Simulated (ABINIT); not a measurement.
# Beyond one shot: CaF2 (Fluorite)

How far does self-consistency move the gap of CaF2 (Fluorite)?

Program: ABINIT 10.8.3. Level of theory: LDA and many-body steps on it, plane waves. Results are calculated unless marked as measured.

## 1. The structure

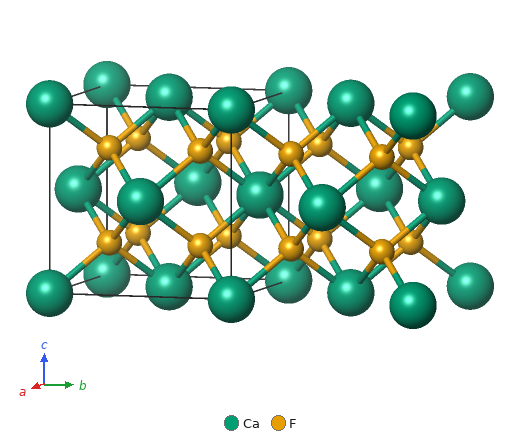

Start, viewed slightly off an axis; calcium teal, fluorine orange. 1×2×1 cells are drawn. This picture shows the conventional cell, with its axes. Some periodic images of atoms are drawn too.

Structure file:

```cif
data_structure
_symmetry_space_group_name_H-M 'Fm-3m'
_symmetry_Int_Tables_number 225
_cell_length_a 5.4620
_cell_length_b 5.4620
_cell_length_c 5.4620
_cell_angle_alpha 90.000
_cell_angle_beta 90.000
_cell_angle_gamma 90.000
_cell_volume 162.95
loop_
_atom_site_label
_atom_site_type_symbol
_atom_site_symmetry_multiplicity
_atom_site_Wyckoff_symbol
_atom_site_fract_x
_atom_site_fract_y
_atom_site_fract_z
_atom_site_occupancy
Ca1 Ca 4 a 0.00000 0.00000 0.00000 1
F1 F 8 c 0.25000 0.75000 0.75000 1
```

The cell and positions come from the Crystallography Open Database and are kept as given unless a step says otherwise.

## 2. Empty states on the mesh, 4×4×4 mesh, 32 bands

This step: ABINIT 10.8.3; DFT, LDA, plane waves, norm-conserving pseudopotentials.

The sums over transitions need many empty states on a uniform mesh; this step solves for them.

run.abi reads:

```
acell 3*1.0 Angstrom
rprim 
  0.000000000000 2.731000000000 2.731000000000
  2.731000000000 0.000000000000 2.731000000000
  2.731000000000 2.731000000000 -0.000000000000
ntypat 2
znucl 20 9
natom 3
typat 1 2 2
xred 
  0.000000000000 0.000000000000 0.000000000000
  0.250000000000 0.250000000000 0.250000000000
  0.750000000000 0.750000000000 0.750000000000
pp_dirpath "pseudos"
pseudos "Ca.upf, F.upf"
ecut 36
ngkpt 4 4 4
nshiftk 1
shiftk 0 0 0
kptopt 1
chksymbreak 0
iscf -2
irdden 1
istwfk *1
nband 32
nbdbuf 4
tolwfr 1e-09
nstep 60
prtvol 0
indata_prefix "in"
outdata_prefix "out"
tmpdata_prefix "tmp"
```

Launch:

```console
$ OMP_NUM_THREADS=1 mpirun -n 4 abinit run.abi > log
```

Numbers of over 12 decimals in the logs are rounded to 6 here.

What it wrote:

```text
.Version 10.8.3 of ABINIT. v10.8.2 released Aug 2026.

 Symmetries : space group Fm -3 m (#225); Bravais cF (face-center cubic)
[... echo of the input left out ...]
== DATASET  1 ==================================================================
-   mpi_nproc: 4, omp_nthreads: 1 (-1 if OMP is not activated)

--- !DatasetInfo
iteration_state: {dtset: 1, }
dimensions: {natom: 3, nkpt: 8, mband: 32, nsppol: 1, nspinor: 1, nspden: 1, mpw: 2874, }
cutoff_energies: {ecut:  36.0, pawecutdg:  -1.0, }
[...]
0.43939    0.43939    0.63485    0.63485    0.63485    0.85000    0.88703    0.88703
   0.95356    0.95356    0.95356    1.02255    1.02255    1.02255    1.24436    1.32130
 prteigrs : prtvol=0 or 1, do not print more k-points.

== END DATASET(S) ==============================================================
================================================================================

 -outvars: echo values of variables after computation  --------
            nband          32
             nkpt           8
          spgroup         225
 [... the other variables as echoed above ...]

 Calculation completed.
```

It took 8 s on 4 MPI ranks of Arm Neoverse N1, shared host; peak memory 0.26 GiB.

Numbers from this step:

- gap: 6.948 eV
- k of the valence top: 0.5, 0.5, 0
- k of the conduction bottom: 0, 0, 0
- least direct gap: 7.206 eV
- k points computed: 8
- lowest point of the top converged band, above the valence top: 27.08 eV

On this mesh the gap is 6.948 eV.

The density comes from a self-consistent run that is not shown.

## 3. Screening, 4×4×4 mesh, 28 bands, screening to 87.1 eV

The RPA dielectric matrix is built and inverted for each q.

This step: RPA screening on LDA, plane waves, norm-conserving pseudopotentials.

Edit run.abi of step 2 so:

```diff
@@ -21,10 +21,11 @@
 chksymbreak 0
-iscf -2
-irdden 1
 istwfk *1
-nband 32
-nbdbuf 4
-tolwfr 1e-09
-nstep 60
-prtvol 0
+occopt 1
+irdwfk 1
+optdriver 3
+nband 28
+ecuteps 3.2
+inclvkb 2
+awtr 1
+symchi 1
 indata_prefix "in"
```

What it wrote:

```text
.Version 10.8.3 of ABINIT. v10.8.2 released Aug 2026.

 Symmetries : space group Fm -3 m (#225); Bravais cF (face-center cubic)
[... echo of the input left out ...]
== DATASET  1 ==================================================================
-   mpi_nproc: 4, omp_nthreads: 1 (-1 if OMP is not activated)

--- !DatasetInfo
iteration_state: {dtset: 1, }
dimensions: {natom: 3, nkpt: 8, mband: 28, nsppol: 1, nspinor: 1, nspden: 1, mpw: 2874, }
cutoff_energies: {ecut:  36.0, pawecutdg:  -1.0, }
electrons: {nelect:   2.40000000E+01, charge:   0.00000000E+00, occopt:   1.00000000E+00, tsmear:   1.00000000E-02, }

 SCREENING: Calculation of the susceptibility and dielectric matrices

 Based on a program developped by R.W. Godby, V. Olevano, G. Onida, and L. Reining.
 Incorporated in ABINIT by V. Olevano, G.-M. Rignanese, and M. Torrent.
.Using double precision arithmetic ; gwpc =  8

[... cell and pseudopotentials left out ...]
--------------------------------------------------------------------------------

 ==== K-mesh for the wavefunctions ====
 Number of points in the irreducible wedge :     8
[... list of points left out ...]
 Together with 48 symmetry operations and time-reversal symmetry
 yields    64 points in the full Brillouin Zone.

 ==== Q-mesh for the screening function ====
 Number of points in the irreducible wedge :     8
[... list of points left out ...]
 Together with 48 symmetry operations and time-reversal symmetry
 yields    64 points in the full Brillouin Zone.

 setmesh: FFT mesh size selected  =    25x   25x   25
          total number of points  =        15625

 vcoul_init : cutoff-mode = AUXILIARY_FUNCTION
 q-points for optical limit:   1
     1)      0.000010    0.000020    0.000030

- screening: taking advantage of time-reversal symmetry
- Maximum band index for partially occupied states nbvw = 12
- Remaining bands to be divided among processors   nbcw = 16
- Number of bands treated by each node ~4

 Number of electrons calculated from density =   24.0000; Expected =   24.0000
 average of density, n =  0.087301
 r_s =    1.3984
 omega_plasma =   28.5013 [eV]

 calculating chi0 at frequencies [eV] :
  1    0.000000E+00    0.000000E+00
  2    0.000000E+00    2.850135E+01

--------------------------------------------------------------------------------
  q-point number  1        q = ( 0.000000, 0.000000, 0.000000) [r.l.u.]
--------------------------------------------------------------------------------
[... chi0 elements left out ...]
 For q-point:  0.000010 0.000020 0.000030
  dielectric constant =   2.2026
  dielectric constant without local fields =   2.3336

  Average fulfillment of the sum rule on Im[epsilon] for q-point    1 :     22.33  [%]
[... wings left out ...]
  q-point number  2        q = ( 0.250000, 0.000000, 0.000000) [r.l.u.]
--------------------------------------------------------------------------------
[... chi0 elements left out ...]
  Average fulfillment of the sum rule on Im[epsilon] for q-point    2 :     40.54  [%]

 [... 6 further q-points ...]
```

The job ended after 8.2 s (4 MPI ranks; peak memory 0.46 GiB).

Numbers from this step:

```
ε∞ with local fields, on this mesh, along the program's q direction : 2.203
the same without local fields                                       : 2.334
plasma frequency                                                    : 28.50 eV
plane waves in the screening matrix                                 : 65
```

Local fields lower ε∞ by 6 %. On a Γ-centred mesh this coarse the value itself is usually too large, while a short band sum pulls it down.

## 4. G0W0

The self-energy is evaluated for the states that the input lists, and the levels follow from it, in one-shot runs by the linearised quasiparticle equation.

This step: G0W0 on LDA, plane waves, norm-conserving pseudopotentials.

Edit run.abi of step 3 so:

```diff
@@ -24,8 +24,17 @@
 irdwfk 1
-optdriver 3
+optdriver 4
 nband 28
+gwcalctyp 0
+ecutsigx 36
+symsigma 1
+nkptgw 2
+kptgw 
+  0.5000000000 0.5000000000 0.0000000000
+  0.0000000000 0.0000000000 0.0000000000
+bdgw 
+  10 14
+  10 15
 ecuteps 3.2
-inclvkb 2
-awtr 1
-symchi 1
+irdscr 1
+ppmodel 1
 indata_prefix "in"
```

What it wrote:

```text
.Version 10.8.3 of ABINIT. v10.8.2 released Aug 2026.

 Symmetries : space group Fm -3 m (#225); Bravais cF (face-center cubic)
[... echo of the input left out ...]
== DATASET  1 ==================================================================
-   mpi_nproc: 4, omp_nthreads: 1 (-1 if OMP is not activated)

--- !DatasetInfo
iteration_state: {dtset: 1, }
dimensions: {natom: 3, nkpt: 8, mband: 28, nsppol: 1, nspinor: 1, nspden: 1, mpw: 2874, }
cutoff_energies: {ecut:  36.0, pawecutdg:  -1.0, }
electrons: {nelect:   2.40000000E+01, charge:   0.00000000E+00, occopt:   1.00000000E+00, tsmear:   1.00000000E-02, }

 SIGMA: Calculation of the GW corrections

 Based on a program developped by R.W. Godby, V. Olevano, G. Onida, and L. Reining.
 Incorporated in ABINIT by V. Olevano, G.-M. Rignanese, and M. Torrent.
.Using double precision arithmetic ; gwpc =  8

[... cell and pseudopotentials left out ...]
--------------------------------------------------------------------------------

 ==== K-mesh for the wavefunctions ====
 Number of points in the irreducible wedge :     8
[... list of points left out ...]
 Together with 48 symmetry operations and time-reversal symmetry
 yields    64 points in the full Brillouin Zone.

 ==== Q-mesh for screening function ====
 Number of points in the irreducible wedge :     8
[... list of points left out ...]
 Together with 48 symmetry operations and time-reversal symmetry
 yields    64 points in the full Brillouin Zone.

 vcoul_init : cutoff-mode = AUXILIARY_FUNCTION
 q-points for optical limit:   1
     1)      0.000010    0.000020    0.000030
 setmesh: FFT mesh size selected  =    40x   40x   40
          total number of points  =        64000

 Number of electrons calculated from density =   24.0000; Expected =   24.0000
 average of density, n =  0.087301
 r_s =    1.3984
 omega_plasma =   28.5013 [eV]

 === KS Band Gaps ===
  >>>> For spin  1
   Minimum direct gap =   7.2058 [eV], located at k-point      :   0.0000  0.0000  0.0000
   Fundamental gap    =   6.9483 [eV], Top of valence bands at :   0.5000  0.5000  0.0000
                                       Bottom of conduction at :   0.0000  0.0000  0.0000
 SIGMA fundamental parameters:
 PLASMON POLE MODEL  1
 number of plane-waves for SigmaX                 2741
 number of plane-waves for SigmaC and W             65
 number of plane-waves for wavefunctions          2741
 number of bands                                    28
 number of independent spin polarizations            1
 number of spinorial components                      1
 number of k-points in IBZ                           8
 number of q-points in IBZ                           8
 number of symmetry operations                      48
 number of k-points in BZ                           64
 number of q-points in BZ                           64
 number of frequencies for dSigma/dE                 9
 frequency step for dSigma/dE [eV]                0.25
 number of omega for Sigma on real axis              0
 max omega for Sigma on real axis  [eV]           0.00
 zcut for avoiding poles [eV]                     0.10

 EPSILON^-1 parameters (SCR file):
 dimension of the eps^-1 matrix on file             65
 dimension of the eps^-1 matrix used                65
 number of plane-waves for wavefunctions          2741
 number of bands                                    28
 number of q-points in IBZ                           8
 number of frequencies                               2
 number of real frequencies                          1
 number of imag frequencies                          1

 matrix elements of self-energy operator (all in [eV])

 Perturbative Calculation

--- !SelfEnergy_ee
iteration_state: {dtset: 1, }
kpoint     : [   0.500,    0.500,    0.000, ]
spin       : 1
KS_gap     :    7.900
QP_gap     :   13.127
Delta_QP_KS:    5.227
data: !SigmaeeData |
     Band     E0 <VxcDFT>   SigX SigC(E0)      Z dSigC/dE  Sig(E)    E-E0       E
       10   0.379 -22.250 -29.925   5.171   0.806  -0.240 -24.269  -2.019  -1.640
       11   0.379 -22.250 -29.925   5.171   0.806  -0.240 -24.269  -2.019  -1.640
       12   0.748 -22.832 -30.578   5.230   0.807  -0.239 -24.862  -2.030  -1.282
       13   8.648 -13.450  -7.309  -2.501   0.878  -0.138 -10.253   3.197  11.845
       14  10.204 -15.967  -8.353  -2.796   0.877  -0.140 -11.740   4.227  14.431

--- !SelfEnergy_ee
iteration_state: {dtset: 1, }
kpoint     : [   0.000,    0.000,    0.000, ]
spin       : 1
KS_gap     :    7.206
QP_gap     :   11.317
Delta_QP_KS:    4.111
data: !SigmaeeData |
     Band     E0 <VxcDFT>   SigX SigC(E0)      Z dSigC/dE  Sig(E)    E-E0       E
       10   0.490 -22.410 -30.152   5.185   0.807  -0.239 -24.474  -2.064  -1.573
       11   0.490 -22.410 -30.152   5.185   0.807  -0.239 -24.474  -2.064  -1.573
       12   0.490 -22.410 -30.152   5.185   0.807  -0.239 -24.474  -2.064  -1.573
       13   7.696 -10.137  -5.238  -2.605   0.892  -0.120  -8.089   2.047   9.744
       14   9.815 -14.791  -7.132  -2.909   0.878  -0.139 -10.621   4.171  13.985
       15   9.815 -14.791  -7.132  -2.909   0.878  -0.139 -10.621   4.171  13.985

== END DATASET(S) ==============================================================
================================================================================

 -outvars: echo values of variables after computation  --------
           etotal      0.0000000000E+00
            nband          28
             nkpt           8
          spgroup         225
 [... the other variables as echoed above ...]

 Calculation completed.
```

It took 4.6 s on 4 MPI ranks; peak memory 0.48 GiB.

This step gave:

| Quantity | Value |
| --- | --- |
| G0W0 gap on the points computed | 11.03 eV |
| starting gap on the mesh | 6.948 eV |
| k of the valence top | 0.5, 0.5, 0 |
| k of the conduction bottom | 0, 0, 0 |
| Z at the valence top | 0.807 |
| Z at the conduction bottom | 0.892 |
| least direct G0W0 gap on the computed points | 11.32 eV |

The gap on the mesh goes from 6.95 eV to 11.03 eV, a correction of +4.08 eV.

## 5. Self-consistent COHSEX, cycle 1

This step: self-consistent COHSEX on LDA, plane waves, norm-conserving pseudopotentials.

Edit run.abi of step 4 so:

```diff
@@ -26,15 +26,26 @@
 nband 28
-gwcalctyp 0
+gwcalctyp 27
 ecutsigx 36
-symsigma 1
-nkptgw 2
+symsigma 0
+nkptgw 8
 kptgw 
+  0.0000000000 0.0000000000 0.0000000000
+  0.2500000000 0.0000000000 0.0000000000
+  0.5000000000 0.0000000000 0.0000000000
+  0.2500000000 0.2500000000 0.0000000000
+  0.5000000000 0.2500000000 0.0000000000
+  -0.2500000000 0.2500000000 0.0000000000
   0.5000000000 0.5000000000 0.0000000000
-  0.0000000000 0.0000000000 0.0000000000
+  -0.2500000000 0.5000000000 0.2500000000
 bdgw 
-  10 14
-  10 15
+  7 18
+  7 18
+  7 18
+  7 18
+  7 18
+  7 18
+  7 18
+  7 18
 ecuteps 3.2
 irdscr 1
-ppmodel 1
 indata_prefix "in"
```

What it wrote:

```text
.Version 10.8.3 of ABINIT. v10.8.2 released Aug 2026.

 Symmetries : space group Fm -3 m (#225); Bravais cF (face-center cubic)
[... echo of the input left out ...]
== DATASET  1 ==================================================================
-   mpi_nproc: 4, omp_nthreads: 1 (-1 if OMP is not activated)

--- !DatasetInfo
iteration_state: {dtset: 1, }
dimensions: {natom: 3, nkpt: 8, mband: 28, nsppol: 1, nspinor: 1, nspden: 1, mpw: 2874, }
cutoff_energies: {ecut:  36.0, pawecutdg:  -1.0, }
electrons: {nelect:   2.40000000E+01, charge:   0.00000000E+00, occopt:   1.00000000E+00, tsmear:   1.00000000E-02, }

 SIGMA: Calculation of the GW corrections

 Based on a program developped by R.W. Godby, V. Olevano, G. Onida, and L. Reining.
 Incorporated in ABINIT by V. Olevano, G.-M. Rignanese, and M. Torrent.
.Using double precision arithmetic ; gwpc =  8

[... cell and pseudopotentials left out ...]
--------------------------------------------------------------------------------

 ==== K-mesh for the wavefunctions ====
 Number of points in the irreducible wedge :     8
[... list of points left out ...]
 Together with 48 symmetry operations and time-reversal symmetry
 yields    64 points in the full Brillouin Zone.

 ==== Q-mesh for screening function ====
 Number of points in the irreducible wedge :     8
[... list of points left out ...]
 Together with 48 symmetry operations and time-reversal symmetry
 yields    64 points in the full Brillouin Zone.

 vcoul_init : cutoff-mode = AUXILIARY_FUNCTION
 q-points for optical limit:   1
     1)      0.000010    0.000020    0.000030
 setmesh: FFT mesh size selected  =    40x   40x   40
          total number of points  =        64000

 Number of electrons calculated from density =   24.0000; Expected =   24.0000
[...]
spin       : 1
KS_gap     :    7.900
QP_gap     :   13.840
Delta_QP_KS:    5.940
data: !SigmaeeData |
     Band     E_DFT   <VxcDFT>   E(N-1)  <Hhartree>   SigX  SigC[E(N-1)]    Z     dSigC/dE  Sig[E(N)]  DeltaE  E(N)_pert E(N)_diago
[...]
--- !SelfEnergy_ee
iteration_state: {dtset: 1, }
kpoint     : [  -0.250,    0.500,    0.250, ]
spin       : 1
KS_gap     :    8.325
QP_gap     :   14.361
Delta_QP_KS:    6.037
data: !SigmaeeData |
     Band     E_DFT   <VxcDFT>   E(N-1)  <Hhartree>   SigX  SigC[E(N-1)]    Z     dSigC/dE  Sig[E(N)]  DeltaE  E(N)_pert E(N)_diago
[...]
17    11.621   -17.685    11.621    29.307    -9.362    -4.672     1.000     0.000   -14.034     3.652    15.273    15.282
       18    14.951   -12.939    14.951    27.891    -5.775    -4.288     1.000     0.000   -10.063     2.876    17.828    17.980

 New Fermi energy :        1.159089E-01 Ha ,    3.154041E+00 eV

 === QP Band Gaps ===
  >>>> For spin  1
   Minimum direct gap =  12.2509 [eV], located at k-point      :   0.0000  0.0000  0.0000
   Fundamental gap    =  11.9427 [eV], Top of valence bands at :   0.5000  0.5000  0.0000
                                       Bottom of conduction at :   0.0000  0.0000  0.0000

 writing QP data on file : out_QPS

 Convergence of QP corrections
 >>>>> For spin  1 <<<<<
.  kptgw no:  1; Maximum DeltaE = (   0.000   0.000) for band index:  1
.  kptgw no:  2; Maximum DeltaE = (   3.077   0.000) for band index:  2
.  kptgw no:  3; Maximum DeltaE = (   3.087   0.000) for band index:  3
[...]
.  kptgw no:  7; Maximum DeltaE = (   2.403   0.000) for band index:  1
.  kptgw no:  8; Maximum DeltaE = (   2.374   0.000) for band index:  1

== END DATASET(S) ==============================================================
================================================================================

 -outvars: echo values of variables after computation  --------
           etotal      0.0000000000E+00
            nband          28
             nkpt           8
          spgroup         225
 [... the other variables as echoed above ...]

 Calculation completed.
```

It took 58 s on 4 MPI ranks; peak memory 0.89 GiB.

Numbers from this step:

```yaml
quasiparticle_gap_on_the_mesh: 11.94 eV
gap_of_the_density_functional_on_the_mesh: 6.948 eV
k_of_the_valence_top: 0.5, 0.5, 0
k_of_the_conduction_bottom: 0, 0, 0
z_at_the_valence_top: 1
z_at_the_conduction_bottom: 1
least_direct_quasiparticle_gap_on_the_computed_points: 12.25 eV
```

Against G0W0 in ABINIT (4×4×4 mesh, 28 bands, screening to 87.1 eV, Godby-Needs plasmon pole), the gap moves by +0.916 eV.

(Continued in part 2 of 3.)

[Paths, hosts, dates, memory and timing lines, banners, echoed tables and standing remarks are left out of the program output.]

[Logs are printed without paths, hosts, clocks, repeated set-up lines and the standing remarks that a program may print on its own settings, such as how far it seeks lower states.]

[Runs of the session that timed out or met a known fault of the program may be left out.]

[Hosts, paths, dates, database ids (printed as entryN), source tags and the programs' standing remarks are cut or masked in the printed files.]

[G0W0 gaps are taken among the corrected bands and points alone; a level outside them can change the order at an edge.]

[Where the unnamed code stands beside ABINIT at settings called matched, ABINIT's density can come from a denser mesh and the files from another edition; pairs whose starting gaps differed by over 0.03 eV were left out, so agreement reads better than it is.]
